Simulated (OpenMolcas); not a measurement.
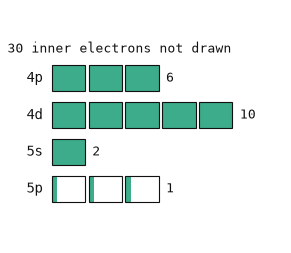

**Figure 1.** The outer shells of the leading configuration of the lowest level: a box for each of the 2l + 1 orbitals, shaded by the share of the shell that is filled, with the electron count at the right.

## Multiconfigurational calculation for Te³⁺

- system: Te³⁺.
- method: state-averaged SS-RASPT2, IPEA shift 0.25, imaginary shift 0.1 hartree, closed shells 4d correlated, active space 3 electrons in the shells 5s 5p 5d; RAS3 5d with at most 2 electrons, basis ANO-RCC, DKH2 scalar Hamiltonian, spin-orbit coupling by RASSI with atomic mean-field integrals (OpenMolcas)

## Input
```
&GATEWAY
Coord
1

Te 0.0 0.0 0.0
Basis=ANO-RCC
Group=XYZ
NoMove
AngMom=0.0 0.0 0.0
AMFI
&SEWARD
&RASSCF
FileOrb=start.orb
Symmetry=2
Spin=4
nActEl=3 0 0
Inactive=14 9
Ras2=1 3
CIRoot=1 1 1
SDav=1
CIMx=300
Iter=120 100
PrWF=0.3
OrbListing=Nothing
MaxOrb=0
Atom
>>> COPY $Project.JobIph JOBPRE
&RASSCF
FileOrb=start.orb
Symmetry=2
Spin=4
nActEl=3 0 2
Inactive=14 9
Ras2=1 3
Ras3=5 0
CIRoot=1 1 1
SDav=46
CIMx=300
Iter=120 100
PrWF=0.3
OrbListing=Nothing
MaxOrb=0
Thrs=2.0e-7 1.0e-1 5.0e-4
Atom
>>> COPY $Project.JobIph JOB001
&RASSCF
FileOrb=start.orb
Symmetry=2
Spin=2
nActEl=3 0 2
Inactive=14 9
Ras2=1 3
Ras3=5 0
CIRoot=11 11 1
SDav=116
CIMx=300
Iter=120 100
PrWF=0.3
OrbListing=Nothing
MaxOrb=0
Thrs=2.0e-7 1.0e-1 5.0e-4
Atom
>>> COPY $Project.JobIph JOB002
&RASSCF
FileOrb=start.orb
Symmetry=1
Spin=4
nActEl=3 0 2
Inactive=14 9
Ras2=1 3
Ras3=5 0
CIRoot=3 3 1
SDav=28
CIMx=300
Iter=120 100
PrWF=0.3
OrbListing=Nothing
MaxOrb=0
Thrs=2.0e-7 1.0e-1 5.0e-4
Atom
>>> COPY $Project.JobIph JOB003
&RASSCF
FileOrb=start.orb
Symmetry=1
Spin=2
nActEl=3 0 2
Inactive=14 9
Ras2=1 3
Ras3=5 0
CIRoot=9 9 1
SDav=84
CIMx=300
Iter=120 100
PrWF=0.3
OrbListing=Nothing
MaxOrb=0
Thrs=2.0e-7 1.0e-1 5.0e-4
Atom
>>> COPY $Project.JobIph JOB004
&RASSI
NrOfJobIphs=4 1 11 3 9
1
1 2 3 4 5 6 7 8 9 10 11
1 2 3
1 2 3 4 5 6 7 8 9
IphNames
JOB001
JOB002
JOB003
JOB004
EJob
SpinOrbit
DIPRint=1.0
SOCoupling=1000.0
Subsets=2
MEES
Property=10
'ANGMOM' 1 'ANGMOM' 2 'ANGMOM' 3 'MLTPL  1' 1 'MLTPL  1' 2 'MLTPL  1' 3
'AMFI' 1 'AMFI' 2 'AMFI' 3 'MLTPL  2' 6
SOProperty=3
'ANGMOM' 1 'ANGMOM' 2 'ANGMOM' 3
>>> COPY JOB001 $Project.JobIph
&CASPT2
Multistate=1 1
Frozen=9 9
IPEA=0.25
Imaginary=0.1
MaxIter=60
WThr=0.0 0.3 0.05
PrWF=0.5
NoMix
>>> COPY JOB002 $Project.JobIph
&CASPT2
Multistate=11 1 2 3 4 5 6 7 8 9 10 11
Frozen=9 9
IPEA=0.25
Imaginary=0.1
MaxIter=60
WThr=0.0 0.3 0.05
PrWF=0.5
NoMix
>>> COPY JOB003 $Project.JobIph
&CASPT2
Multistate=3 1 2 3
Frozen=9 9
IPEA=0.25
Imaginary=0.1
MaxIter=60
WThr=0.0 0.3 0.05
PrWF=0.5
NoMix
>>> COPY JOB004 $Project.JobIph
&CASPT2
Multistate=9 1 2 3 4 5 6 7 8 9
Frozen=9 9
IPEA=0.25
Imaginary=0.1
MaxIter=60
WThr=0.0 0.3 0.05
PrWF=0.5
NoMix
```

The file start.orb holds starting orbitals from an earlier step. A driver script formed the levels outside the program, from RASSI's spin-orbit matrix and the CASPT2 energies (for multi-state variants, the effective Hamiltonian), averaged over the components of each term or state. The log and the time are those of the CASPT2 step.

Hardware: 1 CPU thread, shared host.

## The program's output (extracts)
```
--- CASPT2 ---
Orbital specifications:
      -----------------------

      Symmetry species                           1   2
                                                ag  au
      Frozen orbitals                            9   9
      Inactive orbitals                          5   0
      Active orbitals                            6   3
      Secondary orbitals                        57  50
      Deleted orbitals                           0   0
      Number of basis functions                 77  62
Type of calculation                        SS-CASPT2
      Fock operator                              state-specific
      IPEA shift                                 0.25
      Real shift                                 0.00
      Imaginary shift                            0.10
      The input orbitals will be transformed to quasi-canonical
Reference energy:       -6786.5409689715
      E2 (Non-variational):      -0.4772159054
      Shift correction:          -0.0001094319
      E2 (Variational):          -0.4773253373
      Total energy:           -6787.0182943088
      Residual norm:              0.0000003117
      Reference weight:           0.94084
      Contributions to the CASPT2 correlation energy
      Active & Virtual Only:         -0.0036612171
      One Inactive Excited:          -0.1153748549
      Two Inactive Excited:          -0.3581798333
::    CASPT2 Root  1     Total energy:  -6787.01829431
--- CASPT2 ---
Orbital specifications:
      -----------------------

      Symmetry species                           1   2
                                                ag  au
      Frozen orbitals                            9   9
      Inactive orbitals                          5   0
      Active orbitals                            6   3
      Secondary orbitals                        57  50
      Deleted orbitals                           0   0
      Number of basis functions                 77  62
Type of calculation                        MS-CASPT2
      Fock operator                              state-specific
      IPEA shift                                 0.25
      Real shift                                 0.00
      Imaginary shift                            0.10
      The input orbitals will be transformed to quasi-canonical
Reference energy:       -6787.3265055478
      E2 (Non-variational):      -0.4846677382
      Shift correction:          -0.0001044110
      E2 (Variational):          -0.4847721492
      Total energy:           -6787.8112776970
      Residual norm:              0.0000000656
      Reference weight:           0.94166
      Contributions to the CASPT2 correlation energy
      Active & Virtual Only:         -0.0129385369
      One Inactive Excited:          -0.1135341490
      Two Inactive Excited:          -0.3581950523
Reference energy:       -6787.3265055478
      E2 (Non-variational):      -0.4846677672
      Shift correction:          -0.0001044112
      E2 (Variational):          -0.4847721784
      Total energy:           -6787.8112777262
      Residual norm:              0.0000000656
      Reference weight:           0.94165
      Contributions to the CASPT2 correlation energy
      Active & Virtual Only:         -0.0129385660
      One Inactive Excited:          -0.1135341488
      Two Inactive Excited:          -0.3581950523
::    CASPT2 Root  1     Total energy:  -6787.81127770
::    CASPT2 Root  2     Total energy:  -6787.81127773
::    CASPT2 Root  3     Total energy:  -6787.81129934
::    CASPT2 Root  4     Total energy:  -6787.02528867
::    CASPT2 Root  5     Total energy:  -6787.02510556
::    CASPT2 Root  6     Total energy:  -6787.02511235
::    CASPT2 Root  7     Total energy:  -6787.02510555
::    CASPT2 Root  8     Total energy:  -6787.02510052
::    CASPT2 Root  9     Total energy:  -6786.95119291
::    CASPT2 Root 10     Total energy:  -6786.95104757
::    CASPT2 Root 11     Total energy:  -6786.95106095
::    MS-CASPT2 Root  1     Total energy:  -6787.81240910
::    MS-CASPT2 Root  2     Total energy:  -6787.81238508
::    MS-CASPT2 Root  3     Total energy:  -6787.81238479
::    MS-CASPT2 Root  4     Total energy:  -6787.02528903
::    MS-CASPT2 Root  5     Total energy:  -6787.02511250
::    MS-CASPT2 Root  6     Total energy:  -6787.02510643
::    MS-CASPT2 Root  7     Total energy:  -6787.02510479
::    MS-CASPT2 Root  8     Total energy:  -6787.02509990
::    MS-CASPT2 Root  9     Total energy:  -6786.95008315
::    MS-CASPT2 Root 10     Total energy:  -6786.94995357
::    MS-CASPT2 Root 11     Total energy:  -6786.94994051
--- CASPT2 ---
Orbital specifications:
      -----------------------

      Symmetry species                           1   2
                                                ag  au
      Frozen orbitals                            9   9
      Inactive orbitals                          5   0
      Active orbitals                            6   3
      Secondary orbitals                        57  50
      Deleted orbitals                           0   0
      Number of basis functions                 77  62
Type of calculation                        MS-CASPT2
      Fock operator                              state-specific
      IPEA shift                                 0.25
      Real shift                                 0.00
      Imaginary shift                            0.10
      The input orbitals will be transformed to quasi-canonical
Reference energy:       -6787.0418492799
      E2 (Non-variational):      -0.4519114735
      Shift correction:          -0.0000822306
      E2 (Variational):          -0.4519937042
      Total energy:           -6787.4938429841
      Residual norm:              0.0000002699
      Reference weight:           0.94843
      Contributions to the CASPT2 correlation energy
      Active & Virtual Only:         -0.0033466904
      One Inactive Excited:          -0.0905638019
      Two Inactive Excited:          -0.3580009812
Reference energy:       -6787.0418492796
      E2 (Non-variational):      -0.4519098992
      Shift correction:          -0.0000822274
      E2 (Variational):          -0.4519921266
      Total energy:           -6787.4938414062
      Residual norm:              0.0000002699
      Reference weight:           0.94843
      Contributions to the CASPT2 correlation energy
      Active & Virtual Only:         -0.0033466889
      One Inactive Excited:          -0.0905622289
      Two Inactive Excited:          -0.3580009814
::    CASPT2 Root  1     Total energy:  -6787.49384298
::    CASPT2 Root  2     Total energy:  -6787.49384141
::    CASPT2 Root  3     Total energy:  -6787.49384141
::    MS-CASPT2 Root  1     Total energy:  -6787.49384298
::    MS-CASPT2 Root  2     Total energy:  -6787.49384141
::    MS-CASPT2 Root  3     Total energy:  -6787.49384141
--- CASPT2 ---
Orbital specifications:
      -----------------------

      Symmetry species                           1   2
                                                ag  au
      Frozen orbitals                            9   9
      Inactive orbitals                          5   0
      Active orbitals                            6   3
      Secondary orbitals                        57  50
      Deleted orbitals                           0   0
      Number of basis functions                 77  62
Type of calculation                        MS-CASPT2
      Fock operator                              state-specific
      IPEA shift                                 0.25
      Real shift                                 0.00
      Imaginary shift                            0.10
      The input orbitals will be transformed to quasi-canonical
Reference energy:       -6786.9434529611
      E2 (Non-variational):      -0.4709772833
      Shift correction:          -0.0002020215
      E2 (Variational):          -0.4711793049
      Total energy:           -6787.4146322660
      Residual norm:              0.0000009834
      Reference weight:           0.93863
      Contributions to the CASPT2 correlation energy
      Active & Virtual Only:         -0.0147877365
      One Inactive Excited:          -0.0984258844
      Two Inactive Excited:          -0.3577636624
Reference energy:       -6786.9434529611
      E2 (Non-variational):      -0.4709772820
      Shift correction:          -0.0002020214
      E2 (Variational):          -0.4711793035
      Total energy:           -6787.4146322646
      Residual norm:              0.0000009834
      Reference weight:           0.93863
      Contributions to the CASPT2 correlation energy
      Active & Virtual Only:         -0.0147877352
      One Inactive Excited:          -0.0984258844
      Two Inactive Excited:          -0.3577636624
::    CASPT2 Root  1     Total energy:  -6787.41463227
::    CASPT2 Root  2     Total energy:  -6787.41463226
::    CASPT2 Root  3     Total energy:  -6787.41465609
::    CASPT2 Root  4     Total energy:  -6787.41465610
::    CASPT2 Root  5     Total energy:  -6787.41455202
::    CASPT2 Root  6     Total energy:  -6787.32162182
::    CASPT2 Root  7     Total energy:  -6787.31131287
::    CASPT2 Root  8     Total energy:  -6787.31130979
::    CASPT2 Root  9     Total energy:  -6787.31130715
::    MS-CASPT2 Root  1     Total energy:  -6787.41465623
::    MS-CASPT2 Root  2     Total energy:  -6787.41465611
::    MS-CASPT2 Root  3     Total energy:  -6787.41463227
::    MS-CASPT2 Root  4     Total energy:  -6787.41463213
::    MS-CASPT2 Root  5     Total energy:  -6787.41455855
::    MS-CASPT2 Root  6     Total energy:  -6787.32161531
::    MS-CASPT2 Root  7     Total energy:  -6787.31131283
::    MS-CASPT2 Root  8     Total energy:  -6787.31130979
::    MS-CASPT2 Root  9     Total energy:  -6787.31130715
```

## Spin-orbit levels, grouped by J and assigned

| Configuration | Level | E (eV) | LS purity (%) | Landé g |
| --- | --- | --- | --- | --- |
| 5s² 5p | ²P°₁/₂ | 0 | 100 | 0.666 |
| 5s² 5p | ²P°₃/₂ | 0.9923 | 100 | 1.334 |
| 5s 5p² | ⁴P₁/₂ | 8.599 | 98 | 2.652 |
| 5s 5p² | ⁴P₃/₂ | 9.046 | 99 | 1.730 |
| 5s 5p² | ⁴P₅/₂ | 9.546 | 95 | 1.581 |
| 5s 5p² | ²D₃/₂ | 11.39 | 98 | 0.812 |
| 5s 5p² | ²D₅/₂ | 11.57 | 95 | 1.220 |
| 5s 5p² | ²P₁/₂ | 13.46 | 62 | 1.180 |
| 5s 5p² | ²S₁/₂ | 14.48 | 62 | 1.507 |
| 5s 5p² | ²P₃/₂ | 14.55 | 98 | 1.326 |

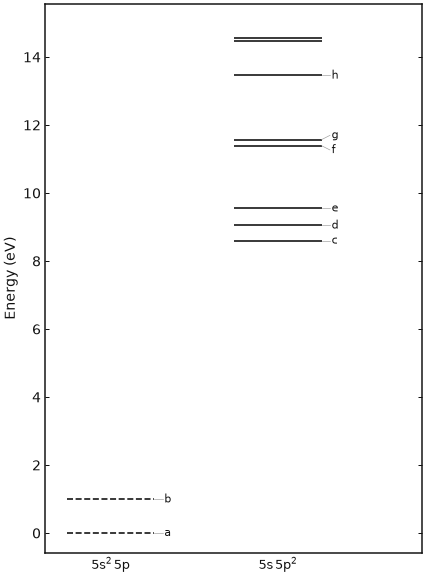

**Figure 2.** The lowest computed levels of Te³⁺, 8 of them lettered. a: 5s² 5p ²P°₁/₂ at 0; b: 5s² 5p ²P°₃/₂ at 0.992 eV; c: 5s 5p² ⁴P₁/₂ at 8.60 eV; d: 5s 5p² ⁴P₃/₂ at 9.05 eV; e: 5s 5p² ⁴P₅/₂ at 9.55 eV; f: 5s 5p² ²D₃/₂ at 11.4 eV; g: 5s 5p² ²D₅/₂ at 11.6 eV; h: 5s 5p² ²P₁/₂ at 13.5 eV.

## Results in brief

```
                                 quantity                                        value
                                  outcome                                    converged
                             lowest level                                5s² 5p ²P°₁/₂
                      first excited level  5s² 5p ²P°₃/₂, 8,003 cm⁻¹ (measured: 9,223)
      energy of the lowest spin-free term                          −6787.81128 hartree
    energy of the lowest spin-orbit level                          −6787.83562 hartree
                CASPT2 correlation energy                              −0.4848 hartree
largest spread among components of a term                                    41.3 cm⁻¹
                  lowest reference weight                                        0.930
                                wall time                                         41 s
```

## Notes

The run is of multi-state type; this report uses its single-state energies. Caveats: extra active shells serve correlation only, their own levels not computed; only configurations of the active space are included.

The OpenMolcas run behind this took 41 s of wall time on one thread (processor not recorded).
